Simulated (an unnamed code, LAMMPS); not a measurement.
## Squeezing and shearing amorphous carbon (80 atoms)

Aim: relax amorphous carbon (80 atoms), then change its volume and shape to read moduli from the stress.

Method: Kohn-Sham DFT, PBE, PAW (set soft_2), plane waves, in the unnamed code.

## Step 1: Starting point

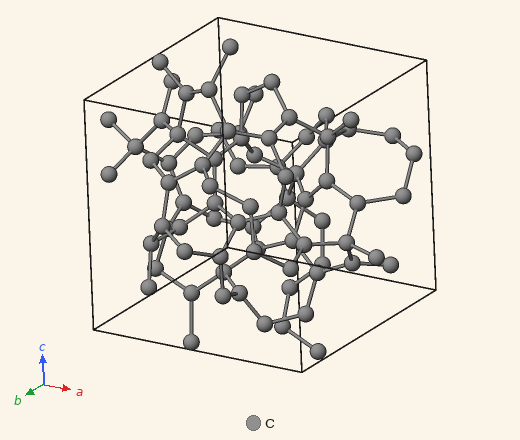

Start, viewed from a free direction; carbon grey. Some periodic images of atoms are drawn too.

The cell holds 80 atoms: 80 C. Cell: a = 8.309 Å, b = 8.309 Å, c = 8.309 Å, α = 90.0°, β = 90.0°, γ = 90.0°. 80 atoms (80 C) placed at random at 2.78 g/cm³, melted at 5500 K for 10 ps at fixed volume with the Tersoff potential (Tersoff, Phys. Rev. B 39, 5566 (1989)). Quenched from 5500 K to 100 K at 10 K/ps and fixed volume, held 5 ps.

Limits known from the start: The quench rate of 10 K/ps is orders of magnitude faster than experiment, which tends to freeze in extra defects. The network of bonds at the start is that of the classical potential that made the cell, and needn't be the one that DFT or experiment would give.

## Step 2: Single point at the start

The forces at the start show how far the geometry lies from a minimum of this functional.

Input file input.yaml:

```yaml
crystal:
  lattice:
    - [8.3085, 0.0, 0.0]
    - [0.0, 8.3085, 0.0]
    - [0.0, 0.0, 8.3085]
  atoms:
    - { symbol: C, position: [0.97058, 0.83133, 0.02511] }
    - { symbol: C, position: [0.16731, 0.21276, 0.61354] }
    - { symbol: C, position: [0.89583, 0.90562, 0.31571] }
    - { symbol: C, position: [0.79055, 0.4395, 0.76986] }
    - { symbol: C, position: [0.31404, 0.87385, 0.73783] }
    - { symbol: C, position: [0.93871, 0.02656, 0.59062] }
    - { symbol: C, position: [0.54711, 0.59791, 0.71746] }
    - { symbol: C, position: [0.03336, 0.15919, 0.33063] }
    - { symbol: C, position: [0.06905, 0.93093, 0.90214] }
    - { symbol: C, position: [0.73276, 0.02169, 0.09982] }
    - { symbol: C, position: [0.28406, 0.49572, 0.61557] }
    - { symbol: C, position: [0.13076, 0.5256, 0.70406] }
    - { symbol: C, position: [0.41533, 0.25252, 0.88673] }
    - { symbol: C, position: [0.88057, 0.71537, 0.90034] }
    - { symbol: C, position: [0.02043, 0.43891, 0.44328] }
    - { symbol: C, position: [0.38308, 0.42443, 0.88712] }
    - { symbol: C, position: [0.78262, 0.78627, 0.7766] }
    - { symbol: C, position: [0.51014, 0.20995, 0.18165] }
    - { symbol: C, position: [0.931, 0.16412, 0.71701] }
    - { symbol: C, position: [0.67586, 0.43475, 0.48991] }
    - { symbol: C, position: [0.02872, 0.51148, 0.28087] }
    - { symbol: C, position: [0.21794, 0.13591, 0.07054] }
    - { symbol: C, position: [0.45621, 0.613, 0.10556] }
    - { symbol: C, position: [0.79521, 0.29267, 0.18409] }
    - { symbol: C, position: [0.72954, 0.54796, 0.04195] }
    - { symbol: C, position: [0.41577, 0.492, 0.72894] }
    - { symbol: C, position: [0.08202, 0.67777, 0.27498] }
    - { symbol: C, position: [0.06051, 0.40447, 0.13859] }
    - { symbol: C, position: [0.43005, 0.26306, 0.3257] }
    - { symbol: C, position: [0.22997, 0.68867, 0.37765] }
    - { symbol: C, position: [0.38168, 0.12921, 0.42524] }
    - { symbol: C, position: [0.63138, 0.18513, 0.66497] }
    - { symbol: C, position: [0.73463, 0.1447, 0.38034] }
    - { symbol: C, position: [0.41161, 0.894, 0.19826] }
    - { symbol: C, position: [0.09365, 0.39367, 0.82933] }
    - { symbol: C, position: [0.01447, 0.86245, 0.62973] }
    - { symbol: C, position: [0.37833, 0.87511, 0.57846] }
    - { symbol: C, position: [0.86242, 0.92009, 0.14658] }
    - { symbol: C, position: [0.68205, 0.1575, 0.2032] }
    - { symbol: C, position: [0.93987, 0.71565, 0.54574] }
    - { symbol: C, position: [0.01157, 0.55065, 0.57845] }
    - { symbol: C, position: [0.70282, 0.53546, 0.64331] }
    - { symbol: C, position: [0.16908, 0.07613, 0.23649] }
    - { symbol: C, position: [0.2427, 0.42045, 0.15629] }
    - { symbol: C, position: [0.66351, 0.51956, 0.33891] }
    - { symbol: C, position: [0.96056, 0.75858, 0.37514] }
    - { symbol: C, position: [0.27716, 0.84951, 0.43701] }
    - { symbol: C, position: [0.31684, 0.52414, 0.03582] }
    - { symbol: C, position: [0.76953, 0.70613, 0.61038] }
    - { symbol: C, position: [0.00744, 0.44651, 0.96788] }
    - { symbol: C, position: [0.54766, 0.91182, 0.55412] }
    - { symbol: C, position: [0.68404, 0.92675, 0.81246] }
    - { symbol: C, position: [0.66272, 0.25402, 0.50322] }
    - { symbol: C, position: [0.78121, 0.25733, 0.75246] }
    - { symbol: C, position: [0.62831, 0.00823, 0.67381] }
    - { symbol: C, position: [0.09351, 0.72597, 0.10406] }
    - { symbol: C, position: [0.07433, 0.26873, 0.46851] }
    - { symbol: C, position: [0.58719, 0.63494, 0.00364] }
    - { symbol: C, position: [0.55267, 0.71125, 0.85352] }
    - { symbol: C, position: [0.62759, 0.96954, 0.97363] }
    - { symbol: C, position: [0.43054, 0.84625, 0.87037] }
    - { symbol: C, position: [0.45524, 0.19594, 0.7203] }
    - { symbol: C, position: [0.64798, 0.78279, 0.4906] }
    - { symbol: C, position: [0.08985, 0.22247, 0.78277] }
    - { symbol: C, position: [0.44755, 0.96451, 0.01627] }
    - { symbol: C, position: [0.11826, 0.09787, 0.92928] }
    - { symbol: C, position: [0.18738, 0.63635, 0.98558] }
    - { symbol: C, position: [0.96422, 0.26779, 0.19865] }
    - { symbol: C, position: [0.45861, 0.72442, 0.23709] }
    - { symbol: C, position: [0.3041, 0.98785, 0.3192] }
    - { symbol: C, position: [0.32946, 0.16002, 0.59371] }
    - { symbol: C, position: [0.13376, 0.84042, 0.76383] }
    - { symbol: C, position: [0.85977, 0.53323, 0.92386] }
    - { symbol: C, position: [0.14858, 0.66477, 0.81768] }
    - { symbol: C, position: [0.32242, 0.39928, 0.31157] }
    - { symbol: C, position: [0.7311, 0.45346, 0.18809] }
    - { symbol: C, position: [0.89896, 0.05749, 0.41148] }
    - { symbol: C, position: [0.5987, 0.68228, 0.34856] }
    - { symbol: C, position: [0.3033, 0.53399, 0.43965] }
    - { symbol: C, position: [0.39955, 0.14829, 0.03482] }
kpoints:
  mp_grid: { grid: [2, 2, 2] }
hamiltonian:
  xc: pbe
scf:
  occupations: { method: gaussian, width: 0.05 }
output:
  forces: true
```

On the command line:

```sh
$ dft run input.yaml --threads 4 --pin off --max-ram 15872MiB --backend cpu --events-out ev --progress --plain --runs-dir out
```

Numbers of over 12 decimals in the logs are rounded to 6 here.

Output:

```text
[...]
Pseudopotentials: kind: paw
Pseudopotential: C, paw, valence charge 4, recommended cutoff 420 eV (normal), C.paw
[... 5 lines on functional and potentials left out ...]
Crystal: 80 atoms, lattice volume = 573.545 Å³
Basis set: ecut = 420 eV, 11075 PW (Γ), exchange–correlation on 120×120×120 points (8 copies of the dense FFT grid, shifted against one another)
Bands: 240, of which v1, the nominal top of the filled ones, is band 160 counted from 1 (159 counted from 0)
Symmetry: 1 space group operations
Space group: P1 (ITA 1), of the structure as read, at distance tolerance 8.3e-5 Å
k-points: 8
[... 3 lines on functional and potentials left out ...]
Initial density: superposition of atomic densities (neutral atoms: chi_scale 0, normalization atom), corrected by the library's trained network
Initial wavefunctions: pseudopotential atomic-orbital guess
[...]
SCF iter   1: F=—  HF=-19999.461910 eV  |F-HF|=—  |Δ(HF+E_count)|=         —  Δρ=1.63e-2  dr2=2.43e0  ethr=1.77e-3  ⟨swp⟩=6.0  Hψ=7989  notcnv=0  defer=415
preconditioner: auto → Kerker (q_TF=auto, 2.475 Å⁻¹)  [metal: Δε(μ)=0.019 eV  Ē_g=14.694 eV  σ=0.050 eV  W_gap=0.21  n_scr=146 (ndim 8)  ℏωp=27.7 eV  f_vac=0.003  D(μ)=18.17/eV (n_scr^D=146)]
[...]
SCF iter   9: F=—  HF=-19999.136950 eV  |F-HF|=—  |Δ(HF+E_count)|=   1.73e-7  Δρ=3.00e-6  dr2=1.36e-7  ethr=3.92e-10  ⟨swp⟩=2.0  Hψ=2084  notcnv=0  defer=566
SCF iter  10: F=-19999.136950 eV  HF=-19999.136950 eV  |F-HF|=4.35e-9  |Δ(HF+E_count)|=   2.20e-8  Δρ=9.37e-7  dr2=1.49e-8  ethr=3.13e-11  ⟨swp⟩=4.0  Hψ=4976  notcnv=0
SCF 1 converged in 10 iterations: F = -19999.136950 eV  dr2 = 1.49e-8
[...]
SCF converged after 10 iterations
Free energy (F): -19999.136950 eV
Harris-Foulkes:  -19999.136950 eV  (|F-HF|=4.35e-9)
Internal energy: -19999.114092 eV  (E = F + TS)
E sigma→0 (E₀):  -19999.125521 eV
Entropy (-TS):   -0.022857 eV (-0.286 meV/atom)
Fermi energy:    10.031809 eV
--- Per-component energies (eV) ---
[...]
Σ components = -19999.136950   (vs F -19999.136950, Δ=0.00e0)
--- Forces (eV/Å), atoms counted from 1 ---
  atom   1  C     -0.75019331    -1.69897593    -0.99637587
  atom   2  C      1.67526088    -0.20069154    -0.65202775
  atom   3  C      0.67673578    -1.65799030    -0.76602671
  atom   4  C      0.57786757    -0.16008496    -0.12270557
[...]
atom  80  C     -0.47773585    -0.10264656     0.32483934
  max |Σ_I F_I| component: 3.12e-5 eV/Å
```

The job ended after 15 s (4 threads of Intel Xeon Platinum 8375C at 2.90GHz (Ice Lake), shared host; peak memory 3.2 GiB; 52 s of CPU time).

In the SCF lines HF is the Harris–Foulkes energy and dr2 the Hartree energy of the density residual, in eV; the loop may stop once dr2 is under the threshold and the program's other checks hold. Hψ counts applications of the Hamiltonian.

The r.m.s. force at the start is 1.3 eV/Å.

## Step 3: Cell and atoms relaxed

Cell and atoms are freed together, to release stress as well as forces.

Input file input.yaml:

```yaml
crystal:
  lattice:
    - [8.3085, 0.0, 0.0]
    - [0.0, 8.3085, 0.0]
    - [0.0, 0.0, 8.3085]
  atoms:
    [... the 80 atom lines of step 2 ...]
kpoints:
  mp_grid: { grid: [2, 2, 2] }
hamiltonian:
  xc: pbe
scf:
  occupations: { method: gaussian, width: 0.05 }
output:
  forces: true
relax:
  f_tol: 0.05
  max_steps: 150
  cell: {}
```

Output:

```text
[...]
Crystal: 80 atoms, lattice volume = 573.545 Å³
Basis set: ecut = 420 eV, 11075 PW (Γ), exchange–correlation on 120×120×120 points (8 copies of the dense FFT grid, shifted against one another)
Bands: 240, of which v1, the nominal top of the filled ones, is band 160 counted from 1 (159 counted from 0)
Symmetry: 1 space group operations
[...]
k-points: 8
[...]
SCF iter   1: F=—  HF=-19999.461910 eV  |F-HF|=—  |Δ(HF+E_count)|=         —  Δρ=1.63e-2  dr2=2.43e0  ethr=1.77e-3  ⟨swp⟩=6.0  Hψ=7989  notcnv=0  defer=415
[...]
SCF iter   9: F=—  HF=-19999.136950 eV  |F-HF|=—  |Δ(HF+E_count)|=   1.73e-7  Δρ=3.00e-6  dr2=1.36e-7  ethr=3.92e-10  ⟨swp⟩=2.0  Hψ=2084  notcnv=0  defer=566
SCF iter  10: F=-19999.136950 eV  HF=-19999.136950 eV  |F-HF|=4.33e-9  |Δ(HF+E_count)|=   2.20e-8  Δρ=9.37e-7  dr2=1.49e-8  ethr=3.13e-11  ⟨swp⟩=4.0  Hψ=4974  notcnv=0
SCF 1 converged in 10 iterations: F = -19999.136950 eV  dr2 = 1.49e-8
[...]
relax step   1: F+E_penalty+E_count = -19999.13694987 eV  Δ(F+E_penalty+E_count) = +0.000e0 eV  max|allowed force component| = 4.115e0 eV/Å  Δτ_max = 0.0000 Å  P = -3.491 GPa  Ω = 573.545 Å³  (10 SCF iters, dr2 threshold 1.00e-7 eV, accepted)
[... from here on, the SCF cycles and remarks between the steps are left out ...]
relax step   2: F+E_penalty+E_count = -20004.91772767 eV  Δ(F+E_penalty+E_count) = -5.781e0 eV  max|allowed force component| = 2.359e0 eV/Å  Δτ_max = 0.1734 Å  P = -2.668 GPa  Ω = 573.736 Å³  energy of the carried Pulay correction = -8.560e-4 eV  (7 SCF iters, dr2 threshold 8.00e-6 eV, accepted)
relax step   3: F+E_penalty+E_count = -20007.77922654 eV  Δ(F+E_penalty+E_count) = -2.861e0 eV  max|allowed force component| = 1.735e0 eV/Å  Δτ_max = 0.2000 Å  P = +0.148 GPa  Ω = 569.510 Å³  energy of the carried Pulay correction = +1.824e-2 eV  (6 SCF iters, dr2 threshold 8.00e-6 eV, accepted)
relax step   4: F+E_penalty+E_count = -20008.82187314 eV  Δ(F+E_penalty+E_count) = -1.043e0 eV  max|allowed force component| = 3.952e0 eV/Å  Δτ_max = 0.1950 Å  P = +1.304 GPa  Ω = 570.181 Å³  energy of the carried Pulay correction = +1.520e-2 eV  (7 SCF iters, dr2 threshold 8.00e-6 eV, accepted)
relax step   5: F+E_penalty+E_count = -20009.92396605 eV  Δ(F+E_penalty+E_count) = -1.102e0 eV  max|allowed force component| = 1.413e0 eV/Å  Δτ_max = 0.2000 Å  P = -0.349 GPa  Ω = 569.143 Å³  energy of the carried Pulay correction = +1.991e-2 eV  (7 SCF iters, dr2 threshold 8.00e-6 eV, accepted)
relax step   6: F+E_penalty+E_count = -20010.17675033 eV  Δ(F+E_penalty+E_count) = -2.528e-1 eV  max|allowed force component| = 2.806e0 eV/Å  Δτ_max = 0.2000 Å  P = -0.162 GPa  Ω = 570.861 Å³  energy of the carried Pulay correction = +1.212e-2 eV  (11 SCF iters, dr2 threshold 8.00e-6 eV, accepted)
relax step   7: F+E_penalty+E_count = -20011.05219274 eV  Δ(F+E_penalty+E_count) = -8.754e-1 eV  max|allowed force component| = 1.434e0 eV/Å  Δτ_max = 0.0716 Å  P = +0.589 GPa  Ω = 568.494 Å³  energy of the carried Pulay correction = +2.285e-2 eV  (9 SCF iters, dr2 threshold 8.00e-6 eV, accepted)
relax step   8: F+E_penalty+E_count = -20011.69335055 eV  Δ(F+E_penalty+E_count) = -6.412e-1 eV  max|allowed force component| = 1.349e0 eV/Å  Δτ_max = 0.1058 Å  P = +0.104 GPa  Ω = 568.960 Å³  energy of the carried Pulay correction = +2.074e-2 eV  (8 SCF iters, dr2 threshold 8.00e-6 eV, accepted)
relax step   9: F+E_penalty+E_count = -20012.00908846 eV  Δ(F+E_penalty+E_count) = -3.157e-1 eV  max|allowed force component| = 3.276e0 eV/Å  Δτ_max = 0.1949 Å  P = +0.312 GPa  Ω = 569.371 Å³  energy of the carried Pulay correction = +1.887e-2 eV  (10 SCF iters, dr2 threshold 8.00e-6 eV, accepted)
relax step  10: F+E_penalty+E_count = -20012.80919296 eV  Δ(F+E_penalty+E_count) = -8.001e-1 eV  max|allowed force component| = 1.058e0 eV/Å  Δτ_max = 0.0974 Å  P = -0.886 GPa  Ω = 569.084 Å³  energy of the carried Pulay correction = +2.017e-2 eV  (9 SCF iters, dr2 threshold 8.00e-6 eV, accepted)
relax step  11: F+E_penalty+E_count = -20013.20975945 eV  Δ(F+E_penalty+E_count) = -4.006e-1 eV  max|allowed force component| = 9.913e-1 eV/Å  Δτ_max = 0.2000 Å  P = -0.636 GPa  Ω = 566.996 Å³  energy of the carried Pulay correction = +2.967e-2 eV  (9 SCF iters, dr2 threshold 8.00e-6 eV, accepted)
relax step  12: F+E_penalty+E_count = -20013.42295344 eV  Δ(F+E_penalty+E_count) = -2.132e-1 eV  max|allowed force component| = 7.538e-1 eV/Å  Δτ_max = 0.0357 Å  P = +0.810 GPa  Ω = 563.921 Å³  energy of the carried Pulay correction = +4.372e-2 eV  (7 SCF iters, dr2 threshold 8.00e-6 eV, accepted)
relax step  13: F+E_penalty+E_count = -20013.54749065 eV  Δ(F+E_penalty+E_count) = -1.245e-1 eV  max|allowed force component| = 6.626e-1 eV/Å  Δτ_max = 0.0623 Å  P = -0.054 GPa  Ω = 564.213 Å³  energy of the carried Pulay correction = +4.238e-2 eV  (8 SCF iters, dr2 threshold 8.00e-6 eV, accepted)
[...]
relax step  23: F+E_penalty+E_count = -20013.89417142 eV  Δ(F+E_penalty+E_count) = -2.326e-3 eV  max|allowed force component| = 1.825e-1 eV/Å  Δτ_max = 0.0083 Å  P = -0.006 GPa  Ω = 561.648 Å³  energy of the carried Pulay correction = +5.415e-2 eV  (5 SCF iters, dr2 threshold 1.55e-6 eV, accepted)
relax step  24: F+E_penalty+E_count = -20013.90173998 eV  Δ(F+E_penalty+E_count) = -7.569e-3 eV  max|allowed force component| = 2.412e-1 eV/Å  Δτ_max = 0.0251 Å  P = -0.094 GPa  Ω = 561.982 Å³  energy of the carried Pulay correction = +5.262e-2 eV  (6 SCF iters, dr2 threshold 2.08e-6 eV, accepted)
relax step  25: F+E_penalty+E_count = -20013.89704526 eV  Δ(F+E_penalty+E_count) = +4.695e-3 eV  max|allowed force component| = 5.095e-1 eV/Å  Δτ_max = 0.1960 Å  P = -0.524 GPa  Ω = 564.109 Å³  energy of the carried Pulay correction = +4.286e-2 eV  (8 SCF iters, dr2 threshold 3.64e-6 eV, accepted)
relax step  26: F+E_penalty+E_count = -20013.92735175 eV  Δ(F+E_penalty+E_count) = -3.031e-2 eV  max|allowed force component| = 3.605e-1 eV/Å  Δτ_max = 0.1340 Å  P = -0.135 GPa  Ω = 562.517 Å³  energy of the carried Pulay correction = +5.016e-2 eV  (7 SCF iters, dr2 threshold 8.00e-6 eV, accepted)
relax step  27: F+E_penalty+E_count = -20013.94847554 eV  Δ(F+E_penalty+E_count) = -2.112e-2 eV  max|allowed force component| = 3.167e-1 eV/Å  Δτ_max = 0.0469 Å  P = -0.179 GPa  Ω = 562.901 Å³  energy of the carried Pulay correction = +4.839e-2 eV  (5 SCF iters, dr2 threshold 8.00e-6 eV, accepted)
relax step  28: F+E_penalty+E_count = -20013.71291581 eV  Δ(F+E_penalty+E_count) = +2.356e-1 eV  max|allowed force component| = 2.022e0 eV/Å  Δτ_max = 0.2000 Å  P = +0.397 GPa  Ω = 563.097 Å³  energy of the carried Pulay correction = +4.749e-2 eV  (9 SCF iters, dr2 threshold 6.27e-6 eV, rejected (line search))
relax step  29: F+E_penalty+E_count = -20013.96555984 eV  Δ(F+E_penalty+E_count) = -1.708e-2 eV  max|allowed force component| = 2.890e-1 eV/Å  Δτ_max = 0.0425 Å  P = -0.060 GPa  Ω = 562.939 Å³  energy of the carried Pulay correction = +4.822e-2 eV  (13 SCF iters, accepted)
relax step  30: F+E_penalty+E_count = -20013.94189665 eV  Δ(F+E_penalty+E_count) = +2.366e-2 eV  max|allowed force component| = 6.198e-1 eV/Å  Δτ_max = 0.0541 Å  P = +0.010 GPa  Ω = 562.905 Å³  energy of the carried Pulay correction = +4.838e-2 eV  (7 SCF iters, dr2 threshold 5.22e-6 eV, rejected (line search))
relax step  31: F+E_penalty+E_count = -20013.97270101 eV  Δ(F+E_penalty+E_count) = -7.141e-3 eV  max|allowed force component| = 1.738e-1 eV/Å  Δτ_max = 0.0253 Å  P = +0.087 GPa  Ω = 562.761 Å³  energy of the carried Pulay correction = +4.904e-2 eV  (12 SCF iters, accepted)
relax step  32: F+E_penalty+E_count = -20013.97147627 eV  Δ(F+E_penalty+E_count) = +1.225e-3 eV  max|allowed force component| = 1.699e-1 eV/Å  Δτ_max = 0.0048 Å  P = -0.085 GPa  Ω = 563.018 Å³  energy of the carried Pulay correction = +4.786e-2 eV  (7 SCF iters, dr2 threshold 1.89e-6 eV, rejected (line search))
relax step  33: F+E_penalty+E_count = -20013.97329493 eV  Δ(F+E_penalty+E_count) = -5.939e-4 eV  max|allowed force component| = 6.297e-3 eV/Å  Δτ_max = 0.0024 Å  P = +0.000 GPa  Ω = 562.886 Å³  energy of the carried Pulay correction = +4.846e-2 eV  (10 SCF iters, accepted)
relax step  34: F+E_penalty+E_count = -20013.98295644 eV  Δ(F+E_penalty+E_count) = -9.662e-3 eV  max|allowed force component| = 8.199e-3 eV/Å  Δτ_max = 0.0000 Å  P = -0.000 GPa  Ω = 562.886 Å³  stress off target by 4.70e-1 GPa  SCF on the basis re-selected at this cell (its energy is not comparable with the rows above)  (7 SCF iters)
relax step  35: F+E_penalty+E_count = -20013.98303739 eV  Δ(F+E_penalty+E_count) = -8.094e-5 eV  max|allowed force component| = 3.622e-2 eV/Å  Δτ_max = 0.0028 Å  P = -0.005 GPa  Ω = 563.095 Å³  energy of the carried Pulay correction = -1.040e-3 eV  (6 SCF iters, dr2 threshold 5.53e-7 eV, accepted)
relax step  36: F+E_penalty+E_count = -20013.98388579 eV  Δ(F+E_penalty+E_count) = -8.484e-4 eV  max|allowed force component| = 1.459e-2 eV/Å  Δτ_max = 0.0015 Å  P = -0.001 GPa  Ω = 563.038 Å³  energy of the carried Pulay correction = -7.538e-4 eV  (5 SCF iters, dr2 threshold 1.41e-7 eV, accepted)
relax step  37: F+E_penalty+E_count = -20013.98461552 eV  Δ(F+E_penalty+E_count) = -7.297e-4 eV  max|allowed force component| = 1.451e-2 eV/Å  Δτ_max = 0.0000 Å  P = +0.001 GPa  Ω = 563.038 Å³  stress off target by 1.10e-2 GPa  SCF on the basis re-selected at this cell (its energy is not comparable with the rows above)  (6 SCF iters)
[...]
SCF converged after 6 iterations
Free energy (F): -20013.984616 eV
[...]
Internal energy: -20013.974530 eV  (E = F + TS)
E sigma→0 (E₀):  -20013.979573 eV
Entropy (-TS):   -0.010085 eV (-0.126 meV/atom)
Fermi energy:    10.309788 eV
[...]
Σ components = -20013.984616   (vs F -20013.984616, Δ=0.00e0)
--- Forces (eV/Å), atoms counted from 1 ---
  atom   1  C     -0.00101737    -0.00571638    -0.00398741
  atom   2  C      0.00100540    -0.00444108     0.00240546
  atom   3  C      0.00078509     0.00024349    -0.00791049
  atom   4  C     -0.00037135     0.00563115     0.00081852
[...]
atom  80  C      0.00211012    -0.00264923    -0.00144701
  max |Σ_I F_I| component: 6.49e-6 eV/Å
--- Stress (GPa, compression-positive) ---
        0.010152       0.003089       0.001035
        0.003089      -0.000394      -0.003674
        0.001035      -0.003673      -0.006097
  P = ⅓ Tr σ = 0.0012 GPa (0.012 kbar)
--- Relaxed structure (35 steps of the walk, 30 accepted, 2 SCFs on fresh bases) ---
  F+E_penalty+E_count = -20013.98461552 eV   max|allowed force component| = 1.451e-2 eV/Å   (the final SCF, on the basis selected at the relaxed cell)
  cell:  # Å, volume = 563.0375 Å³
    - [8.527354, 0.118320, -0.219026]
    - [0.118320, 8.059719, -0.084623]
    - [-0.219026, -0.084623, 8.200369]
  atoms:
    - { symbol: C, position: [0.987976, 0.850186, 0.025384] }
    - { symbol: C, position: [0.180153, 0.210225, 0.606181] }
    - { symbol: C, position: [0.901746, 0.924308, 0.316194] }
    - { symbol: C, position: [0.828867, 0.472109, 0.720048] }
[...]
- { symbol: C, position: [0.403987, 0.134846, 0.042586] }
```

Run time: 9.4 min. Hardware: 4 threads; peak memory 3.4 GiB; 35 min of CPU time.

The relaxation converged after 35 steps, with a largest force component of 0.015 eV/Å.

(Part 1 of 3 ends here.)

[Logs are printed without paths, hosts, clocks, repeated set-up lines and the standing remarks that a program may print on its own settings, such as how far it seeks lower states.]

[Hosts, paths, dates, database ids (printed as entryN), source tags and the programs' standing remarks are cut or masked in the printed files.]
